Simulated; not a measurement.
# How far exchange reaches in CoO

CoO (space group I4/mmm, No. 139); a = 3.016 Å and c = 4.214 Å. The couplings belong to the antiferromagnetic state, computed with PBEsol+U (a plane-wave cutoff of 420 eV and 12 × 6 × 12 k-points for the magnetic cell of 4 atoms), with U = 3.5 eV on Co d; the moments are 2.51 μB on Co, counted near the atoms alone. They come from small turns of the moments, whose directions were held while everything else could respond. Energies follow E = −Σ J(ij) e(i)·e(j) over all i ≠ j (each pair enters twice) with unit vectors e; J > 0 favours parallel moments.

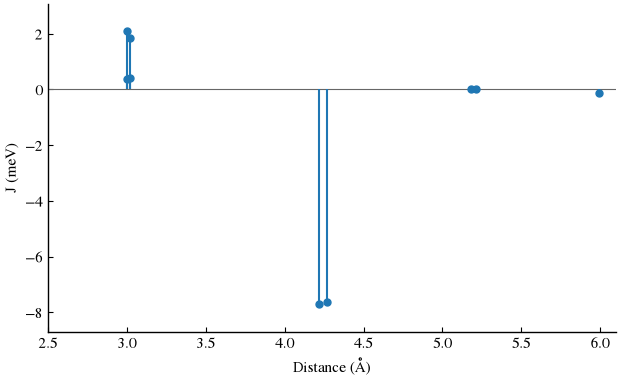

The strongest coupling, −7.71 meV, joins Co–Co pairs 4.21 Å apart (2 neighbours) and favours antiparallel moments. That isn't the nearest pair: at 3.00 Å the coupling is between 0.38 and 2.08 meV. No pair farther apart than 4.27 Å has more than a tenth of the largest coupling. As a check, the couplings were set against total energies of other collinear orders: the costliest of the three lies 123.4 meV a magnetic atom above this state in self-consistent runs, and 106.1 meV by the couplings. This is the order of the calculation; it isn't set against experiment here.

The larger couplings, nearest first:

```
 pair  distance (Å)  neighbours       J (meV)
Co–Co          3.00           8  0.38 to 2.08
Co–Co          3.02           4  0.40 to 1.86
Co–Co          4.21           2         −7.71
Co–Co          4.27           4         −7.64
```

What the underlying runs cost (PBEsol+U, spin-polarised, CoO, cutoff 420 eV), all on 4 threads of Arm Neoverse V2, shared host:

| run | atoms | k-mesh | wall time |
| --- | --- | --- | --- |
| SCF | 2 | 12×12×12 | 57 s |
| SCF | 4 | 6×12×12 | 13 s |
| SCF | 4 | 12×12×6 | 18 s |
| SCF, exchange couplings and bands, from a saved state | 4 | 12×6×12 | 15 min |

Each time is that of one step. Some steps read the files of earlier runs, which need not all be listed here.
